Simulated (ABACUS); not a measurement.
# Single-point calculation at one volume of an equation of state, with input and output: ZnSe (part 1 of 2)

The run: single-point calculation at one volume of an equation of state of ZnSe (2 atoms in the cell). Method and program: Kohn-Sham DFT of a periodic cell, revTPSS, SG15 ONCV 1.2 PBE, no spin polarisation (ABACUS 3.10.1).

The structure derives from an entry of the Crystallography Open Database. It belongs to a series of runs on one base structure; here: volume scaled by 1.06.

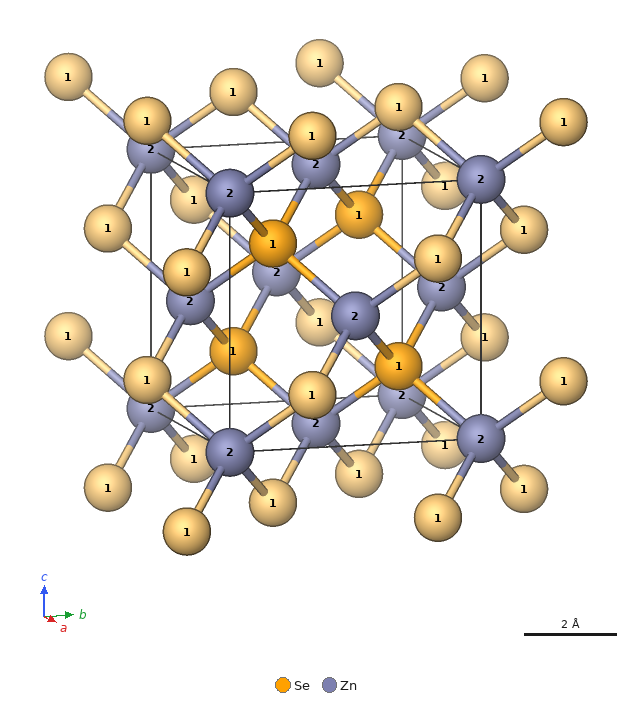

**Figure 1.** The structure (ball-and-stick view of the cell 4 times as large as that of the calculation, set on its symmetry axes, seen slightly off an axis; neighbours outside the cell are drawn fainter; atoms are numbered from 1 in the order of the input).

### Input file
```
INPUT_PARAMETERS
suffix              ZnSe
calculation         scf
basis_type          pw
pseudo_dir          ./
symmetry            1
dft_functional      MGGA_X_REVTPSS+MGGA_C_REVTPSS
ecutwfc             101
pseudo_rcut         10
nspin               1
nbands              17
ks_solver           dav
smearing_method     fd
smearing_sigma      0.00367493
scf_thr             1e-08
scf_nmax            100
mixing_type         broyden
mixing_beta         0.7
cal_force           1
cal_stress          1
mixing_tau          1
kpar                4
```

### File STRU
```
ATOMIC_SPECIES
Se 78.9710 Se_ONCV_PBE-1.2.upf
Zn 65.3800 Zn_ONCV_PBE-1.2.upf

LATTICE_CONSTANT
1.8897261246

LATTICE_VECTORS
0.0000000000 2.8893788162 2.8893788162
2.8893788162 0.0000000000 2.8893788162
2.8893788162 2.8893788162 0.0000000000

ATOMIC_POSITIONS
Cartesian

Se
0.0
1
4.3340682243 4.3340682243 4.3340682243 1 1 1

Zn
0.0
1
0.0000000000 0.0000000000 0.0000000000 1 1 1
```

### File KPT
```
K_POINTS
0
Gamma
5 5 5 0 0 0
```

Run on 4 threads of Intel Xeon @ 2.90GHz (Ice Lake), 16 GiB of memory available, shared host.

Launched with:
```bash
OMP_NUM_THREADS=1 mpirun -np 4 abacus > log
```

### Output
```
ABACUS v3.10.1

               Atomic-orbital Based Ab-initio Computation at UStc

 ------------------------------------------------------------------------------------

 READING GENERAL INFORMATION
                           global_out_dir = OUT.ZnSe/
                           global_in_card = INPUT
                               pseudo_dir = ./
                              orbital_dir =
                                    DSIZE = 4
                                    GSIZE = 1

 READING UNITCELL INFORMATION
                                    ntype = 2
                  lattice constant (Bohr) = 1.88973
              lattice constant (Angstrom) = 1

 READING ATOM TYPE 1
                               atom label = Se
                      L=0, number of zeta = 1
                      L=1, number of zeta = 1
                      L=2, number of zeta = 1
             number of atom for this type = 1

 READING ATOM TYPE 2
                               atom label = Zn
                      L=0, number of zeta = 1
                      L=1, number of zeta = 1
                      L=2, number of zeta = 1
             number of atom for this type = 1

                        TOTAL ATOM NUMBER = 2
CARTESIAN COORDINATES ( UNIT =       1.889726124600 Bohr ).
    atom                   x                   y                   z     mag                  vx                  vy                  vz
tauc_Se1            4.3340682243        4.3340682243        4.3340682243  0.0000        0.0000000000        0.0000000000        0.0000000000
tauc_Zn1            0.0000000000        0.0000000000        0.0000000000  0.0000        0.0000000000        0.0000000000        0.0000000000

                          Volume (Bohr^3) = 325.567
                             Volume (A^3) = 48.244

 Lattice vectors: (Cartesian coordinate: in unit of a_0)
                   +0            +2.88938            +2.88938
             +2.88938                  +0            +2.88938
             +2.88938            +2.88938                  +0
 Reciprocal vectors: (Cartesian coordinate: in unit of 2 pi/a_0)
            -0.173048           +0.173048           +0.173048
            +0.173048           -0.173048           +0.173048
            +0.173048           +0.173048           -0.173048
 The esolver type has been set to : ksdft_pw

                PAO radial cut off (Bohr) = 10

 Read in pseudopotential file is Se_ONCV_PBE-1.2.upf
                     pseudopotential type = NC
          exchange-correlation functional = PBE
                 nonlocal core correction = 0
                        valence electrons = 6
                                     lmax = 2
                           number of zeta = 0
                     number of projectors = 6
                           L of projector = 0
                           L of projector = 0
                           L of projector = 1
                           L of projector = 1
                           L of projector = 2
                           L of projector = 2
 XC functional updated to : MGGA_X_REVTPSS+MGGA_C_REVTPSS
          exchange-correlation functional = MGGA_X_REVTPSS+MGGA_C_REVTPSS
                PAO radial cut off (Bohr) = 10

 Read in pseudopotential file is Zn_ONCV_PBE-1.2.upf
                     pseudopotential type = NC
          exchange-correlation functional = PBE
                 nonlocal core correction = 0
                        valence electrons = 20
                                     lmax = 2
                           number of zeta = 0
                     number of projectors = 6
                           L of projector = 0
                           L of projector = 0
                           L of projector = 1
                           L of projector = 1
                           L of projector = 2
                           L of projector = 2
 XC functional updated to : MGGA_X_REVTPSS+MGGA_C_REVTPSS
          exchange-correlation functional = MGGA_X_REVTPSS+MGGA_C_REVTPSS
     initial pseudo atomic orbital number = 0

 SETUP THE ELECTRONS NUMBER
            electron number of element Se = 6
      total electron number of element Se = 6
            electron number of element Zn = 20
      total electron number of element Zn = 20
            AUTOSET number of electrons:  = 26
                           occupied bands = 13
                                   NBANDS = 17
                                   NLOCAL = 18

%%%%%%%%%%%%%%%%%%%%%%%%%%%%%%%%%%%%%%%%%%%%%%%%%%%%%%%%%%%%%%%%%%%%%%%%%%%%%%%%%%%%%%%%%%%%%%%%%%%%%%%%%%
 Warning: the number of valence electrons in pseudopotential > 12 for Zn: [Ar] 3d10 4s2
 Pseudopotentials with additional electrons can yield (more) accurate outcomes, but may be less efficient.
 If you're confident that your chosen pseudopotential is appropriate, you can safely ignore this warning.
%%%%%%%%%%%%%%%%%%%%%%%%%%%%%%%%%%%%%%%%%%%%%%%%%%%%%%%%%%%%%%%%%%%%%%%%%%%%%%%%%%%%%%%%%%%%%%%%%%%%%%%%%%

 SETUP THE PLANE WAVE BASIS
 energy cutoff for charge/potential (unit:Ry) = 404
            fft grid for charge/potential = [ 50, 50, 50 ]
                        fft grid division = [ 1, 1, 1 ]
        big fft grid for charge/potential = [ 50, 50, 50 ]
                                     nbxx = 125000
                                     nrxx = 125000

 SETUP PLANE WAVES FOR CHARGE/POTENTIAL
                    number of plane waves = 44735
                         number of sticks = 1663

 PARALLEL PW FOR CHARGE/POTENTIAL
     PROC   COLUMNS(POT)             PW
        1           1663          44735
 --------------- sum -------------------
        1           1663          44735
                            number of |g| = 410
                                  max |g| = 36.5335
                                  min |g| = 0

----------- Double Check Mixing Parameters Begin ------------
mixing_type: broyden
mixing_beta: 0.7
mixing_gg0: 1
mixing_gg0_min: 0.1
mixing_ndim: 8
----------- Double Check Mixing Parameters End ------------

 LATTICE VECTORS: (CARTESIAN COORDINATE: IN UNIT OF A0)
                   +0            +2.88938            +2.88938
             +2.88938                  +0            +2.88938
             +2.88938            +2.88938                  +0
                       right hand lattice = 1
                                   NORM_A = 4.0862
                                   NORM_B = 4.0862
                                   NORM_C = 4.0862
                           ALPHA (DEGREE) = 60
                           BETA  (DEGREE) = 60
                           GAMMA (DEGREE) = 60

 The lattice vectors have been changed (STRU_SIMPLE.cif)

(for optimal symmetric configuration:)
                             BRAVAIS TYPE = 3
                     BRAVAIS LATTICE NAME = 03. Cubic F (face-centered)
                                    ibrav = 3
                                    IBRAV = 3
                                  BRAVAIS = FACE CENTERED CUBIC
                       LATTICE CONSTANT A = 5.77876
Original cell was already a primitive cell.
                        ROTATION MATRICES = 48
              PURE POINT GROUP OPERATIONS = 24
                   SPACE GROUP OPERATIONS = 24
                                       C2 = 3
                                       C3 = 8
                                       C4 = 0
                                       C6 = 0
                                       S1 = 6
                                       S3 = 0
                                       S4 = 6
                                       S6 = 0
                              POINT GROUP = T_d
                                       C2 = 3
                                       C3 = 8
                                       C4 = 0
                                       C6 = 0
                                       S1 = 6
                                       S3 = 0
                                       S4 = 6
                                       S6 = 0
               POINT GROUP IN SPACE GROUP = T_d

 SETUP K-POINTS
                                    nspin = 1
                   Input type of k points = Monkhorst-Pack(Gamma)
                                   nkstot = 125
                       right hand lattice = 1
(for reciprocal lattice: )
                             BRAVAIS TYPE = 2
                     BRAVAIS LATTICE NAME = 02. Cubic I (body-centered)
                                    ibrav = 2
                       right hand lattice = 1
(for k-lattice: )
                             BRAVAIS TYPE = 2
                     BRAVAIS LATTICE NAME = 02. Cubic I (body-centered)
                                    ibrav = 2
                       right hand lattice = 1
                        ROTATION MATRICES = 48
                               nkstot_ibz = 10
K-POINTS REDUCTION ACCORDING TO SYMMETRY
     IBZ    DIRECT_X    DIRECT_Y    DIRECT_Z  WEIGHT  ibz2bz
       1  0.00000000  0.00000000  0.00000000  0.0080       0
       2  0.20000000  0.20000000  0.20000000  0.0640       1
       3  0.40000000  0.40000000  0.40000000  0.0640       2
       4  0.20000000  0.20000000  0.00000000  0.0480       6
       5  0.40000000  0.40000000  0.20000000  0.1920       7
       6 -0.40000000  0.40000000  0.40000000  0.1920       8
       7  0.40000000  0.20000000  0.20000000  0.0960       9
       8  0.40000000  0.40000000  0.00000000  0.0480      12
       9 -0.20000000  0.40000000  0.40000000  0.0960      13
      10 -0.40000000  0.40000000  0.20000000  0.1920      38

                               nkstot now = 10
[... K-POINTS DIRECT COORDINATES: 10 rows ...]

           k-point number in this process = 3
       minimum distributed K point number = 2
[... stars of the k points ...]

[... K-POINTS CARTESIAN COORDINATES: 3 rows ...]

[... K-POINTS DIRECT COORDINATES: 3 rows ...]
```
